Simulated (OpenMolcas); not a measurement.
# HOF (hypofluorous acid), step by step

We compute the energy (HF/cc-pVDZ), then the excited states (CIS(14,31)/cc-pVDZ) of HOF (hypofluorous acid). 

The calculation is run with OpenMolcas 26.06.

**The experiment to reproduce.**

From NIST CCCBDB; in doubt, as an older value, an estimate or one at odds with other calculations, for the gas: dipole moment 2.23 D.

The runs below are set against these values where they give the same quantity.

## 1. The molecule

The species is HOF (3 atoms), meant as a singlet with charge 0. SMILES: `OF`. The shape is that of a PBE0-D4/def2-TZVP optimisation.

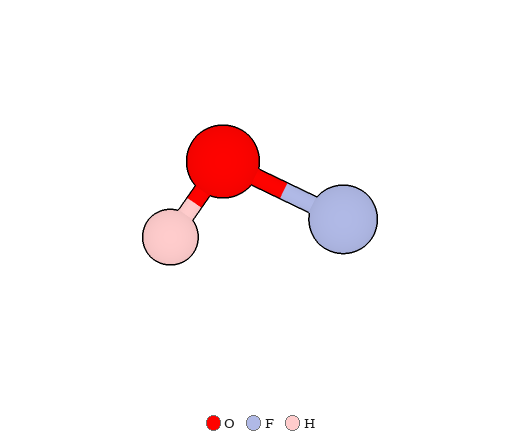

The structure, seen from a chosen angle (oxygen red, fluorine light blue, hydrogen pink).

## 2. The energy at HF/cc-pVDZ (RICD fitting) (run 1)

mol.xyz

```xyz
3

O      0.430590    -0.210340     0.216330
F     -0.221910     1.014620    -0.010980
H     -0.208690    -0.804280    -0.205350
```

step1.inp

```
&gateway
coord = mol.xyz
basis = cc-pVDZ
group = NoSym
ricd
&seward
&scf
prorbitals = 1 1
```

The run is started by

```console
export MOLCAS_MEM=1860
pymolcas step1.inp > step1.log
```

The log of the run:

```text
--- Start Module: gateway ---

                                              &GATEWAY

                       available to each process: 1.9 GB of memory, 1 thread

++    Symmetry information:
      ---------------------

                    Character Table for C1

                             E
                    a        1  x, y, xy, Rz, z, xz, Ry, yz, Rx, I
--

++    Basis set information:
      ----------------------

      Basis set label: O.CC-PVDZ.........

      Electronic valence basis set:
      ------------------
      Associated Effective Charge   8.000000 au
      Associated Actual Charge      8.000000 au
      Nuclear Model: Point charge

      Shell  nPrim  nBasis  Cartesian Spherical Contaminant
         s       9       3        X
         p       4       2        X
         d       1       1                 X

      Basis set label: F.CC-PVDZ.........

      Electronic valence basis set:
      ------------------
      Associated Effective Charge   9.000000 au
      Associated Actual Charge      9.000000 au
      Nuclear Model: Point charge

      Shell  nPrim  nBasis  Cartesian Spherical Contaminant
         s       9       3        X
         p       4       2        X
         d       1       1                 X

      Basis set label: H.CC-PVDZ.........

      Electronic valence basis set:
      ------------------
      Associated Effective Charge   1.000000 au
      Associated Actual Charge      1.000000 au
      Nuclear Model: Point charge

      Shell  nPrim  nBasis  Cartesian Spherical Contaminant
         s       4       2        X
         p       1       1        X
--

++    Molecular structure info:
      -------------------------

                    ************************************************
                    **** Cartesian Coordinates / bohr, angstrom ****
                    ************************************************

     Center  Label                x              y              z                     x              y              z
        1      O1               0.813697      -0.397485       0.408804              0.430590      -0.210340       0.216330
        2      F2              -0.419349       1.917354      -0.020749             -0.221910       1.014620      -0.010980
        3      H3              -0.394367      -1.519869      -0.388055             -0.208690      -0.804280      -0.205350

                    ***************************************
                    *    InterNuclear Distances / bohr    *
                    ***************************************

               1 O1            2 F2            3 H3
    1 O1       0.000000
    2 F2       2.657706        0.000000
    3 H3       1.831434        3.456883        0.000000

                    *******************************************
                    *    InterNuclear Distances / angstrom    *
                    *******************************************

               1 O1            2 F2            3 H3
    1 O1       0.000000
    2 F2       1.406397        0.000000
    3 H3       0.969153        1.829304        0.000000

                    **************************************
                    *    Valence Bond Angles / degree    *
                    **************************************
                          Atom centers                 Phi
                      2 F2       1 O1       3 H3        99.06
--

            Nuclear Potential Energy             34.06270110 au

--- Stop Module: gateway /rc=_RC_ALL_IS_WELL_ ---

--- Start Module: seward ---

                                              &SEWARD

                       available to each process: 1.9 GB of memory, 1 thread

               SEWARD will generate:
                  Multipole Moment integrals up to order  2
                  Kinetic Energy integrals
                  Nuclear Attraction integrals (point charge)
                  One-Electron Hamiltonian integrals
                  Velocity integrals
                  Orbital angular momentum around (  0.1292   0.7927   0.1598 )
                  Velocity quadrupole around (  0.1292   0.7927   0.1598 )
                  RI decomposed two-electron repulsion integrals stored Cholesky style
                   - acCD auxiliary basis
                   - CD Threshold:   1.00E-04

                   Integrals are discarded if absolute value <: 1.00E-14
                   Integral cutoff threshold is set to       <: 1.00E-16

            Nuclear Potential Energy             34.06270110 au

      Basis set specifications :
      Symmetry species         a
      Basis functions           33

--- Stop Module: seward /rc=_RC_ALL_IS_WELL_ ---

--- Start Module: scf ---

                                                &SCF

                       available to each process: 1.9 GB of memory, 1 thread

++    Input section:
      --------------

      Header of the integral files:

      Cartesian coordinates in angstrom:
      -----------------------------------------------------
      No.  Label        X            Y            Z
      -----------------------------------------------------
       1   O1         0.43059000  -0.21034000   0.21633000
       2   F2        -0.22191000   1.01462000  -0.01098000
       3   H3        -0.20869000  -0.80428000  -0.20535000
      -----------------------------------------------------
      Nuclear repulsion energy =   34.06270110
--

++    Orbital specifications:
      -----------------------

      Symmetry species               1
                                     a
      Frozen orbitals                0
      Occupied orbitals              9
      Secondary orbitals            24
      Deleted orbitals               0
      Total number of orbitals      33
      Number of basis functions     33
--

      Molecular charge                           0.000

++    Optimization specifications:
      ----------------------------

      SCF Algorithm: LK-RI/DF
      LK screening threshold:                     4.50E-02
      Local-Exchange (LK) algorithm.
       - the density matrix is decomposed
      The actual AO density is used
      Number of density matrices in core                 5
      Maximum number of NDDO SCF iterations            400
      Maximum number of HF SCF iterations              400
      Threshold for SCF energy change             1.00E-09
      Threshold for density matrix                1.00E-04
      Threshold for Fock matrix                   1.50E-04
      Threshold for linear dependence             1.00E-09
      Threshold at which DIIS is turned on        1.50E-01
      Maximum depth in the DIIS procedure                5
      Maximum depth in the BFGS Hessian update          30
      Threshold at which QNR/C2DIIS is turned on  7.50E-02
      Threshold for Norm(delta) (QNR/C2DIIS)      1.00E-03
      All orbitals punched on: SCFORB
--

      Input vectors read from INPORB
      Orbital file label: *Guess orbitals

++ Convergence information
                                   SCF        iterations: Energy and convergence statistics

Iter     Tot. SCF        One-elec.       Two-elec.     Energy      Max Dij or  Max Fij      DNorm      TNorm      AccCon     Time
         Energy          Energy          Energy        Change      Delta Norm                                                in Sec.
   1  -174.606826485  -309.902799005   101.233271420   0.00E+00    2.02E-01*   1.20E-01*    6.05E+00   6.44E+01   None         0.
   2  -174.737677275  -311.284220232   102.483841857  -1.31E-01*   5.91E-02*   4.14E-02*    6.60E+00   6.48E+01   EDIIS        0.
   3  -174.743720425  -310.897019901   102.090598376  -6.04E-03*   1.58E-02*   1.50E-02*    6.56E+00   6.47E+01   c2DIIS       0.
   4  -174.746007184  -310.993584140   102.184875856  -2.29E-03*   1.01E-02*   6.11E-03*    6.61E+00   6.47E+01   QNRc2DIIS    0.
   5  -174.746125273  -311.020818089   102.211991716  -1.18E-04*   3.73E-03*   3.15E-03*    6.61E+00   6.47E+01   QNRc2DIIS    0.
   6  -174.746207318  -311.012309016   102.203400598  -8.20E-05*   1.24E-03*   4.24E-04*    6.62E+00   6.47E+01   QNRc2DIIS    0.
   7  -174.746210066  -311.013459538   102.204548372  -2.75E-06*   2.65E-04    7.71E-05     6.62E+00   6.47E+01   QNRc2DIIS    0.
   8  -174.746210177  -311.013504031   102.204592755  -1.11E-07*   3.16E-05    1.58E-05     6.62E+00   6.47E+01   QNRc2DIIS    0.
   9  -174.746210179  -311.013733977   102.204822698  -2.12E-09*   9.69E-06    3.66E-06     6.62E+00   6.47E+01   QNRc2DIIS    0.
  10  -174.746210179  -311.013652719   102.204741440  -2.03E-10    4.23E-06    1.29E-06     6.62E+00   6.47E+01   QNRc2DIIS    0.

       Convergence after  10 Iterations
--

 *****************************************************************************************************************************
 *                                             SCF/KS-DFT Program, Final results                                             *
 *                                                       Final Results                                                       *
 *****************************************************************************************************************************

::    Total SCF energy                               -174.7462101793
      One-electron energy                            -311.0136527193
      Two-electron energy                             102.2047414401
      Nuclear repulsion energy                         34.0627010998
      Kinetic energy (interpolated)                   174.6889834478
      Virial theorem                                    1.0003275921
      Total spin, S(S+1)                                0.0000000000
      Total spin, S                                     0.0000000000
      Max non-diagonal density matrix element           0.0000052744
      Max non-diagonal Fock matrix element              0.0000007087

      All orbitals with orbital energies smaller than  E(LUMO)+0.5 are printed

++    Molecular orbitals:
      -------------------

      Title: SCF orbitals

      Molecular orbitals for symmetry species 1: a

          Orbital            1         2         3         4         5         6         7         8         9        10
          Energy          -26.3431  -20.6872   -1.6540   -1.3087   -0.7752   -0.7204   -0.6834   -0.5967   -0.5334    0.1623
          Occ. No.          2.0000    2.0000    2.0000    2.0000    2.0000    2.0000    2.0000    2.0000    2.0000    0.0000

          Orbital           11
          Energy            0.2256
          Occ. No.          0.0000

--

++    Molecular charges:
      ------------------

      Mulliken charges per centre and basis function type
      ---------------------------------------------------

                O1      F2      H3
      1s       2.0008  2.0006  1.0305
      2s       1.8987  1.9434  0.0000
      2px      1.5643  1.8178  0.0000
      2pz      1.8479  1.9554  0.0000
      2py      0.9676  1.4058  0.0000
      *s      -0.1069  0.0198 -0.3280
      *px     -0.0519  0.0146  0.0303
      *pz     -0.0020  0.0201  0.0267
      *py     -0.1155  0.0082  0.0216
      *d2+     0.0032  0.0019  0.0000
      *d1+     0.0028  0.0003  0.0000
      *d0      0.0029  0.0012  0.0000
      *d1-     0.0037  0.0012  0.0000
      *d2-     0.0105  0.0028  0.0000
      Total    8.0260  9.1930  0.7810

      N-E     -0.0260 -0.1930  0.2190

      Total electronic charge=   18.000000

      Total            charge=   -0.000000
--

++    Molecular properties:
      ---------------------

      Charge (e):
                      =   -0.0000
      Dipole Moment (debye):
      Origin of the operator (angstrom)=    0.0684    0.4195    0.0846
                   X= -8.7676E-01               Y= -1.9216E+00               Z= -7.0111E-01           Total=  2.2255E+00
      Quadrupole Moment (debye*angstrom):
      Origin of the operator (angstrom)=    0.0684    0.4195    0.0846
                  XX= -1.0620E+01              XY=  1.2191E+00              XZ=  2.5351E-01              YY= -8.0368E+00
                  YZ=  9.8857E-01              ZZ= -1.0582E+01
      In traceless form (debye*angstrom)
                  XX= -1.3106E+00              XY=  1.8286E+00              XZ=  3.8027E-01              YY=  2.5640E+00
                  YZ=  1.4829E+00              ZZ= -1.2534E+00
--

--- Stop Module: scf /rc=_RC_ALL_IS_WELL_ ---

.##################.
.# Happy landing! #.
.##################.

    Timing: Wall=1.14 User=0.97 System=0.16
```

Run time: 1.3 s. Hardware: 1 thread of Arm Neoverse V2, shared host; peak memory 0.084 GiB.

(Continued in part 2 of 2.)
